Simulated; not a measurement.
# BaZnPF (P4/nmm): G0W0 against the exchange fraction of its start

Aim: G0W0 for BaZnPF (P4/nmm) as the exact-exchange fraction of the start is raised.

Program: an electronic-structure code. Level of theory: G0W0 on a series of starts, plane waves, PAW. Results are calculated unless marked as measured.

## 1. The starting structure

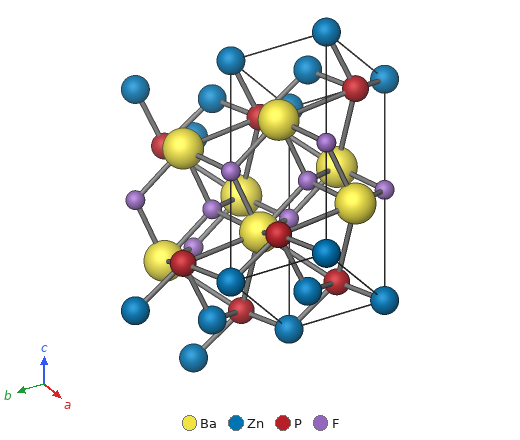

Start, viewed from a free direction; barium yellow, zinc blue, phosphorus red, fluorine purple. 1×2×1 cells are drawn. Some periodic images of atoms are drawn too.

As a file:

```cif
data_structure
_symmetry_space_group_name_H-M 'P 1'
_symmetry_Int_Tables_number 1
_cell_length_a 4.1563
_cell_length_b 4.1563
_cell_length_c 9.4574
_cell_angle_alpha 90.000
_cell_angle_beta 90.000
_cell_angle_gamma 90.000
_cell_volume 163.38
loop_
_atom_site_label
_atom_site_type_symbol
_atom_site_fract_x
_atom_site_fract_y
_atom_site_fract_z
_atom_site_occupancy
Ba1 Ba 0.50000 0.00000 0.33177 1
Ba2 Ba 0.00000 0.50000 0.66823 1
Zn3 Zn 0.50000 0.50000 0.00000 1
Zn4 Zn 0.00000 0.00000 0.00000 1
P5 P 0.00000 0.50000 0.14910 1
P6 P 0.50000 0.00000 0.85090 1
F7 F 0.50000 0.50000 0.50000 1
F8 F 0.00000 0.00000 0.50000 1
```

The cell and positions come from the Crystallography Open Database and are kept as given unless a step says otherwise. Spin-orbit coupling is left out unless a step names it.

## 2. Start PBE

Now the one-shot GW correction: screening in the RPA, then the self-energy of the levels asked for. This step takes PAW set soft_1 files.

This step: G0W0 on PBE, plane waves, PAW; PAW set soft_1.

The input, input.yaml:

```yaml
crystal:
  lattice:
    - [4.15634, 0.0, 0.0]
    - [0.0, 4.15634, 0.0]
    - [0.0, 0.0, 9.45743]
  atoms:
    - { symbol: Ba, position: [0.5, 0.0, 0.33177] }
    - { symbol: Ba, position: [0.0, 0.5, 0.66823] }
    - { symbol: Zn, position: [0.5, 0.5, 0.0] }
    - { symbol: Zn, position: [0.0, 0.0, 0.0] }
    - { symbol: P, position: [0.0, 0.5, 0.1491] }
    - { symbol: P, position: [0.5, 0.0, 0.8509] }
    - { symbol: F, position: [0.5, 0.5, 0.5] }
    - { symbol: F, position: [0.0, 0.0, 0.5] }
kpoints:
  mp_grid: { grid: [4, 4, 2] }
hamiltonian:
  xc: pbe
  pseudopotentials: { kind: paw, paw: { folder: soft_1 } }
scf:
  occupations: { method: fixed }
gw:
  n_empty_bands: 681
  ecut_chi: 150.0
  qp_bands: [v2, c2]
  qp_kpoints: band_edges
  screening: { model: contour_deformation }
```

On the command line:

```console
> dft run input.yaml --threads 2 --pin off --max-ram 92160MiB --backend cuda --events-out ev --progress --plain --runs-dir out --devices 1 --max-vram 13GiB
```

Numbers of over 12 decimals in the logs are rounded to 6 here.

Log:

```text
GPUs: using 1 of 1 available (devices: 1).
Engine: dft, x86_64-unknown-linux-gnu
Pseudopotentials: kind: paw
Pseudopotential: Ba, paw, valence charge 10, recommended cutoff 420 eV (normal), soft_1/Ba.paw
Pseudopotential: Zn, paw, valence charge 12, recommended cutoff 420 eV (normal), soft_1/Zn.paw
Pseudopotential: P, paw, valence charge 5, recommended cutoff 420 eV (normal), soft_1/P.paw
Pseudopotential: F, paw, valence charge 7, recommended cutoff 420 eV (normal), soft_1/F.paw
Functional definition: PBE
  parameter kappa = 0.804
  parameter beta = 0.066725
  exchange = pbe_x(kappa = kappa, mu = beta*pi^2/3)
  correlation = pbe_c(beta = beta)
device memory: the entry about to start is reckoned to put 1.4 GiB on a device that reports 47.2 GiB free (of which the cap on the GPU budget leaves the run 13.0 GiB)
GPU FFT provider: cuFFT
GPU libraries: cuBLAS 13.8.2, cuFFT 12.4.0, cuSOLVER 12.3.4
Crystal: 8 atoms, lattice volume = 163.379 Å³
Basis set: ecut = 420 eV, 3159 PW (Γ)
Bands: 42, of which v1, the nominal top of the filled ones, is band 34 counted from 1 (33 counted from 0)
Symmetry: 16 space group operations
Space group: P4/nmm (ITA 129), of the structure as read, at distance tolerance 5.5e-5 Å
k-points: 12 of 32
Non-local potential: Ba, projectors of the file, l = 0: 3, l = 1: 2, l = 2: 2, l = 3: 2
Non-local potential: Zn, projectors of the file, l = 0: 2, l = 1: 2, l = 2: 3, l = 3: 1
Non-local potential: P, projectors of the file, l = 0: 2, l = 1: 2, l = 2: 1
Non-local potential: F, projectors of the file, l = 0: 2, l = 1: 2, l = 2: 1
PAW form: soft (Blöchl's): semilocal exchange-correlation on the pseudo side does not see the compensation charge
PAW one-centre angular grid: Ba, 194 points (default); XC on 64 Gauss nodes
PAW one-centre angular grid: Zn, 590 points (default); XC on 64 Gauss nodes
PAW one-centre angular grid: P, 110 points (default); XC on 64 Gauss nodes
PAW one-centre angular grid: F, 110 points (default); XC on 64 Gauss nodes
Initial density: superposition of atomic densities (chi_scale 0.1, normalization cell, long waves 94 % of neutral atoms (reshape's long-wave potential 1.94 eV rms, cloud 3.22 Å wide))
Initial wavefunctions: pseudopotential atomic-orbital guess
GPU buffer pool allocated for 57600 grid points (all kernels)
GPU transforms: local potential and band sums: pruned to the plane-wave sphere, on 27×27×64
Functional: x = pbe(κ = 0.804, μ = 0.219515), c = pbe(β = 0.066725)
SCF iter   1: F=—  HF=-21730.007393 eV  |F-HF|=—  |Δ(HF+E_count)|=         —  Δρ=4.95e-1  dr2=1.13e3  ethr=3.10e-3  ⟨swp⟩=5.9  Hψ=2268  notcnv=0  defer=62
preconditioner: auto → Resta (q_TF=auto, 2.357 Å⁻¹)  ε∞=5.1  [insulator: Δε(μ)=0.047 eV  Ē_g=11.546 eV  n_scr=38 (ndim 8)  ℏωp=23.2 eV  f_vac=0.000  ε∞_Penn≈5.1]
SCF iter   2: F=—  HF=-21748.906903 eV  |F-HF|=—  |Δ(HF+E_count)|=    1.89e1  Δρ=4.05e-1  dr2=5.51e2  ethr=3.10e-3  ⟨swp⟩=8.7  Hψ=3853  notcnv=0  defer=59
SCF iter   3: F=—  HF=-21687.203526 eV  |F-HF|=—  |Δ(HF+E_count)|=    6.17e1  Δρ=1.74e-1  dr2=3.79e1  ethr=3.10e-3  ⟨swp⟩=6.3  Hψ=2124  notcnv=0  defer=61
SCF iter   4: F=—  HF=-21679.424907 eV  |F-HF|=—  |Δ(HF+E_count)|=    7.78e0  Δρ=9.70e-2  dr2=1.57e1  ethr=3.10e-3  ⟨swp⟩=3.5  Hψ=1126  notcnv=0  defer=65
SCF iter   5: F=—  HF=-21675.524377 eV  |F-HF|=—  |Δ(HF+E_count)|=    3.90e0  Δρ=1.84e-2  dr2=1.43e0  ethr=3.10e-3  ⟨swp⟩=4.0  Hψ=1270  notcnv=0  defer=61
SCF iter   6: F=—  HF=-21675.466736 eV  |F-HF|=—  |Δ(HF+E_count)|=   5.76e-2  Δρ=1.87e-2  dr2=1.31e0  ethr=2.10e-3  ⟨swp⟩=2.7  Hψ=855  notcnv=0  defer=65
SCF iter   7: F=—  HF=-21675.229168 eV  |F-HF|=—  |Δ(HF+E_count)|=   2.38e-1  Δρ=7.75e-3  dr2=2.61e-1  ethr=1.92e-3  ⟨swp⟩=3.0  Hψ=702  notcnv=0  defer=70
SCF iter   8: F=—  HF=-21675.181220 eV  |F-HF|=—  |Δ(HF+E_count)|=   4.79e-2  Δρ=3.53e-3  dr2=6.60e-2  ethr=3.84e-4  ⟨swp⟩=2.8  Hψ=743  notcnv=0  defer=72
[...]
device memory: the entry about to start is reckoned to put 4.3 GiB on a device that reports 50.4 GiB free (of which the cap on the GPU budget leaves the run 13.0 GiB)
NSCF: frozen V_eff on 12 k-points
G₀W₀ screening: q 1/12
[... further progress lines ...]
SCF converged after 14 iterations
Free energy (F): -21675.163090 eV
Harris-Foulkes:  -21675.163090 eV  (|F-HF|=8.66e-8)
Internal energy: -21675.163090 eV  (E = F + TS)
E sigma→0 (E₀):  -21675.163090 eV
Fermi energy:    8.492344 eV
--- Per-component energies (eV) ---
  E_band       = -39.176458
  E_kinetic    = 1147.524045
  E_local      = -6444.984110  (includes V_loc(G=0)·N_el)
  E_nonlocal   = 2063.862890
  E_hartree    = 2479.308278
  E_xc         = -855.529437
  E_vxc        = -681.095643  (∫ρ·V_xc dr)
  E_paw        = -15711.288806  (= ΣΔE_a)
  E_vpaw       = -1083.114505  (= ΣTr[D̂ρ^β])
  E_aug_tail   = 0.000847  (compensation charges beyond the density's cutoff)
  E_ewald      = -4354.056797
  E_smearing   = -0.000000  (= −TS)
  E_closure    = 0.000000  (closes the sum)
  Σ components = -21675.163090   (vs F -21675.163090, Δ=0.00e0)
--- Band table (eV; the first three rows and the last of 12) ---
  k-point 0: bands = [... 30 lower, 6.3017, 7.9497, 8.4923, 8.4923, 8.9169, 10.1166, 10.7925, 10.9150, ... 4 higher]
  k-point 1: bands = [... 30 lower, 6.3001, 7.6929, 8.4865, 8.4865, 9.0222, 10.2518, 10.3402, 11.4957, ... 4 higher]
  k-point 2: bands = [... 30 lower, 6.7118, 7.2571, 7.9723, 8.2658, 9.9655, 11.0607, 11.2548, 11.9465, ... 4 higher]
  k-point 11: bands = [... 30 lower, 6.0887, 6.0887, 6.1002, 6.1002, 11.1967, 11.1967, 11.7670, 11.7670, ... 4 higher]
--- G₀W₀: contour deformation, 8 samples at zero and on the imaginary axis and 2 off it, 32 q-points, 681 empty bands' worth ---
  eigenvalues of the whole cell's RPA ε∞ on this k-mesh (on a slab, of 1 + 4πα/V) = 4.5064, 10.0704, 10.0704; static W/v taken at q = 0 is 0.116403
  bands read: the sum over 715 bands ends inside a degenerate multiplet in 7 slots, whose members it reads at an even weight; the widest, k=1: bands 715 to 716 (counted from 1) at 1/2 each
  gw.qp_kpoints: band_edges: 8 of 12 stored k-points solved, in 1 pass; an edge of the gap read off the rows below is read off those points alone
    valence top: of the k-points left out ik 7 came nearest to being solved in a further pass, in band 34 (counted from 1, as in the quasiparticle table): it holds the edge there only if its correction is more favourable than any solved in that band by at least 0.808 eV; those differ by 0.057 eV
    conduction bottom: of the k-points left out ik 8 came nearest to being solved in a further pass, in band 36 (counted from 1, as in the quasiparticle table): it holds the edge there only if its correction is more favourable than any solved in that band by at least 2.112 eV; those differ by 0.158 eV
    ik  band        ε_KS         Σx   Σc(E_QP)       V_xc       Z   E_QP_lin       E_QP  E_QP is
     0    33      8.4923   -18.1331     1.4563   -16.0471  0.7533     7.8564     7.8626  root
     0    34      8.4923   -18.1331     1.4563   -16.0471  0.7533     7.8564     7.8626  root
     0    35      8.9169    -9.2376    -3.6047   -13.1019  0.7816     9.1773     9.1765  root
     0    36     10.1166    -8.7832    -3.6149   -12.5042  0.7847    10.2229    10.2227  root
     1    33      8.4865   -18.0946     1.4512   -16.0131  0.7534     7.8500     7.8562  root
     1    34      8.4865   -18.0946     1.4512   -16.0131  0.7534     7.8500     7.8562  root
     1    35      9.0222    -9.6648    -3.5974   -13.5411  0.7795     9.3020     9.3011  root
     1    36     10.2518    -8.3638    -3.7402   -12.2218  0.7839    10.3698    10.3696  root
     2    33      7.9723   -16.7989     1.5466   -14.5905  0.7505     7.3025     7.3105  root
     2    34      8.2658   -17.8492     1.5024   -15.7119  0.7523     7.6244     7.6309  root
     2    35      9.9655    -8.6408    -3.7743   -12.6309  0.7820    10.1820    10.1812  root
     2    36     11.0607    -8.1255    -4.0891   -12.4753  0.7736    11.3226    11.3215  root
     3    33      7.9942   -16.8671     1.5310   -14.6695  0.7507     7.3195     7.3275  root
     3    34      8.2448   -17.7213     1.4855   -15.5993  0.7524     7.6017     7.6083  root
[...]
10    36     11.0602    -9.1151    -3.6622   -12.9788  0.7815    11.2623    11.2617  root
    11    33      6.1002   -15.6355     2.0829   -12.8748  0.7292     5.4073     5.4226  root
    11    34      6.1002   -15.6355     2.0829   -12.8748  0.7292     5.4073     5.4226  root
    11    35     11.1967    -8.4219    -3.8399   -12.4214  0.7811    11.3567    11.3562  root
    11    36     11.1967    -8.4219    -3.8399   -12.4214  0.7811    11.3567    11.3562  root
```

It took 37 s on 1 × NVIDIA H100 80GB HBM3 (shared by 6 runs) with 2 threads of AMD EPYC 7R13 (Zen 3), shared host; peak memory 2.7 GiB.

This step gave:

| Property | Result |
| --- | --- |
| bands summed | 715 |
| RPA ε∞ on this mesh (eigenvalues) | 4.506, 10.07, 10.07 |
| plane waves in the screening matrix | 675 |
| q-points in the mesh | 32 |
| G0W0 gap on the mesh | 1.314 eV |
| k of the valence top | 0, 0, 0 |
| k of the conduction bottom | 0, 0, 0 |
| starting gap on the mesh | 0.4246 eV |
| Z at the valence top | 0.7533 |
| Z at the conduction bottom | 0.7816 |
| least direct G0W0 gap on the computed points | 1.314 eV |

The gap on the mesh goes from 0.42 eV to 1.31 eV, a correction of +0.89 eV. Between the two edge states, bare exchange in place of the xc potential would open the gap by 5.95 eV, and correlation takes back 5.06 eV.

## 3. Start PBE with 5 % screened exact exchange

The share of exact exchange in the start is moved, to follow start and result together. These starts are built on PBE, whatever the semilocal base run was.

This step: G0W0 on PBE with a share 0.05 of screened exact exchange (omega 0.2078 1/A), plane waves, PAW; PAW set soft_1.

Edit input.yaml of step 2 so:

```diff
@@ -17,3 +17,6 @@
 hamiltonian:
-  xc: pbe
+  xc:
+    exchange: pbe
+    correlation: pbe
+    exx: { coeff: 0.05, omega: 0.2078 }
   pseudopotentials: { kind: paw, paw: { folder: soft_1 } }
```

Log:

```text
GPUs: using 1 of 1 available (devices: 1).
[...]
davidson cushion auto → on  (no smearing: the cushion is to keep the highest requested band from converging to the state above it; pin scf.eigensolver.cushion to override)
[...]
GPU FFT provider: cuFFT
GPU libraries: cuBLAS 13.8.2, cuFFT 12.4.0, cuSOLVER 12.3.4
Crystal: 8 atoms, lattice volume = 163.379 Å³
Basis set: ecut = 420 eV, 3159 PW (Γ)
Bands: 42, of which v1, the nominal top of the filled ones, is band 34 counted from 1 (33 counted from 0)
Symmetry: 16 space group operations
[...]
k-points: 12 of 32
[...]
GPU buffer pool allocated for 57600 grid points (all kernels)
[...]
SCF iter   1: F=—  HF=-21729.812031 eV  |F-HF|=—  |Δ(HF+E_count)|=         —  Δρ=4.95e-1  dr2=1.13e3  ethr=1.00e-1  ⟨swp⟩=6.8  Hψ=1942  notcnv=0
[...]
0    33      8.4029   -17.9837     1.4088   -15.9990  0.7598     7.8223     7.8270  root
     0    34      8.4029   -17.9837     1.4088   -15.9990  0.7598     7.8223     7.8270  root
     0    35      8.9848    -9.0693    -3.5990   -12.9118  0.7877     9.2290     9.2284  root
     0    36     10.1537    -8.5833    -3.6080   -12.2947  0.7906    10.2573    10.2572  root
     1    33      8.3972   -17.9480     1.4044   -15.9668  0.7598     7.8157     7.8205  root
     1    34      8.3972   -17.9480     1.4044   -15.9668  0.7598     7.8157     7.8205  root
     1    35      9.0936    -9.4931    -3.5928   -13.3477  0.7856     9.3562     9.3554  root
     1    36     10.2932    -8.2119    -3.7240   -12.0463  0.7896    10.4038    10.4036  root
[...]
11    33      5.9710   -15.5814     2.0213   -12.9501  0.7364     5.3505     5.3610  root
    11    34      5.9710   -15.5814     2.0213   -12.9501  0.7364     5.3505     5.3610  root
    11    35     11.2492    -8.3109    -3.8139   -12.2690  0.7869    11.3938    11.3934  root
    11    36     11.2492    -8.3109    -3.8139   -12.2690  0.7869    11.3938    11.3934  root
[key lines of the parts left out:]
Free energy (F): -21677.234858 eV
Fermi energy:    8.402930 eV
```

Wall time 89 s (1 × NVIDIA H100 80GB HBM3 (shared by 6 runs) with 2 threads); peak memory 3.1 GiB; 1.8 min of CPU time.

Numbers from this step:

- bands summed: 715
- RPA ε∞ on this mesh (eigenvalues): 4.345, 9.286, 9.286
- plane waves in the screening matrix: 675
- q-points in the mesh: 32
- G0W0 gap on the mesh: 1.401 eV
- k of the valence top: 0, 0, 0
- k of the conduction bottom: 0, 0, 0
- starting gap on the mesh: 0.5819 eV
- Z at the valence top: 0.7598
- Z at the conduction bottom: 0.7877
- least direct G0W0 gap on the computed points: 1.401 eV

Against the run with 4×4×2 mesh, 681 empty bands, screening to 150 eV, PAW set soft_1 files on PBE, the gap moves by +0.09 eV, while the start moved by +0.16 eV.

## 4. Start PBE with 10 % screened exact exchange

This step: G0W0 on PBE with a share 0.1 of screened exact exchange (omega 0.2078 1/A), plane waves, PAW; PAW set soft_1.

Edit input.yaml of step 3 so:

```diff
@@ -20,3 +20,3 @@
     correlation: pbe
-    exx: { coeff: 0.05, omega: 0.2078 }
+    exx: { coeff: 0.1, omega: 0.2078 }
   pseudopotentials: { kind: paw, paw: { folder: soft_1 } }
```

Log:

```text
GPUs: using 1 of 1 available (devices: 1).
[...]
GPU FFT provider: cuFFT
GPU libraries: cuBLAS 13.8.2, cuFFT 12.4.0, cuSOLVER 12.3.4
Crystal: 8 atoms, lattice volume = 163.379 Å³
Basis set: ecut = 420 eV, 3159 PW (Γ)
Bands: 42, of which v1, the nominal top of the filled ones, is band 34 counted from 1 (33 counted from 0)
Symmetry: 16 space group operations
[...]
k-points: 12 of 32
[...]
1    35      9.1665    -9.3315    -3.5851   -13.1591  0.7914     9.4097     9.4090  root
     1    36     10.3348    -8.0688    -3.7061   -11.8770  0.7951    10.4370    10.4368  root
[...]
11    33      5.8409   -15.5373     1.9646   -13.0336  0.7429     5.2947     5.3018  root
    11    34      5.8409   -15.5373     1.9646   -13.0336  0.7429     5.2947     5.3018  root
    11    35     11.3016    -8.2052    -3.7874   -12.1210  0.7926    11.4303    11.4300  root
    11    36     11.3016    -8.2052    -3.7874   -12.1210  0.7926    11.4303    11.4300  root
[key lines of the parts left out:]
Free energy (F): -21679.332496 eV
Fermi energy:    8.311804 eV
```

It took 1.9 min on 1 × NVIDIA H100 80GB HBM3 (shared by 6 runs) with 2 threads; peak memory 3 GiB; 2.5 min of CPU time.

This step gave:

```
bands summed                                 : 715
RPA ε∞ on this mesh (eigenvalues)            : 4.197, 8.611, 8.611
plane waves in the screening matrix          : 675
G0W0 gap on the mesh                         : 1.489 eV
k of the valence top                         : 0, 0, 0
k of the conduction bottom                   : 0, 0, 0
starting gap on the mesh                     : 0.7424 eV
least direct G0W0 gap on the computed points : 1.489 eV
```

Against the run with 4×4×2 mesh, 681 empty bands, screening to 150 eV, PAW set soft_1 files on PBE with 5 % screened exact exchange, the gap moves by +0.09 eV, while the start moved by +0.16 eV.

## 5. Start PBE with 15 % screened exact exchange

This step: G0W0 on PBE with a share 0.15 of screened exact exchange (omega 0.2078 1/A), plane waves, PAW; PAW set soft_1.

Edit input.yaml of step 4 so:

```diff
@@ -20,3 +20,3 @@
     correlation: pbe
-    exx: { coeff: 0.1, omega: 0.2078 }
+    exx: { coeff: 0.15, omega: 0.2078 }
   pseudopotentials: { kind: paw, paw: { folder: soft_1 } }
```

Log:

```text
GPUs: using 1 of 1 available (devices: 1).
[...]
GPU FFT provider: cuFFT
GPU libraries: cuBLAS 13.8.2, cuFFT 12.4.0, cuSOLVER 12.3.4
Crystal: 8 atoms, lattice volume = 163.379 Å³
Basis set: ecut = 420 eV, 3159 PW (Γ)
Bands: 42, of which v1, the nominal top of the filled ones, is band 34 counted from 1 (33 counted from 0)
Symmetry: 16 space group operations
[...]
k-points: 12 of 32
[...]
1    35      9.2407    -9.1784    -3.5747   -12.9747  0.7969     9.4628     9.4623  root
     1    36     10.3766    -7.9331    -3.6869   -11.7129  0.8003    10.4696    10.4694  root
[...]
11    33      5.7101   -15.5009     1.9114   -13.1240  0.7496     5.2397     5.2446  root
    11    34      5.7101   -15.5009     1.9114   -13.1240  0.7496     5.2397     5.2446  root
    11    35     11.3542    -8.1039    -3.7606   -11.9765  0.7977    11.4662    11.4660  root
    11    36     11.3542    -8.1039    -3.7606   -11.9765  0.7977    11.4662    11.4660  root
[key lines of the parts left out:]
Free energy (F): -21681.455225 eV
Fermi energy:    8.219019 eV
```

It took 1.8 min on 1 × NVIDIA H100 80GB HBM3 (shared by 6 runs) with 2 threads; peak memory 3 GiB.

Numbers from this step:

| Item | Value |
| --- | --- |
| bands summed | 715 |
| RPA ε∞ on this mesh (eigenvalues) | 4.060, 8.024, 8.024 |
| plane waves in the screening matrix | 675 |
| G0W0 gap on the mesh | 1.576 eV |
| k of the valence top | 0, 0, 0 |
| k of the conduction bottom | 0, 0, 0 |
| starting gap on the mesh | 0.9059 eV |
| least direct G0W0 gap on the computed points | 1.576 eV |

Against the run with 4×4×2 mesh, 681 empty bands, screening to 150 eV, PAW set soft_1 files on PBE with 10 % screened exact exchange, the gap moves by +0.09 eV, while the start moved by +0.16 eV.

[end of part 1 of 2]

[Paths, hosts, dates, memory and timing lines, banners, echoed tables and standing remarks are left out of the program output.]

[Logs are printed without paths, hosts, clocks, repeated set-up lines and the standing remarks that a program may print on its own settings, such as how far it seeks lower states.]

[Runs of the session that timed out or met a known fault of the program may be left out.]

[Cells called generated may have been cut or substituted from an entry of the Crystallography Open Database or the Materials Project.]

[Hosts, paths, dates, database ids (printed as entryN), source tags and the programs' standing remarks are cut or masked in the printed files.]
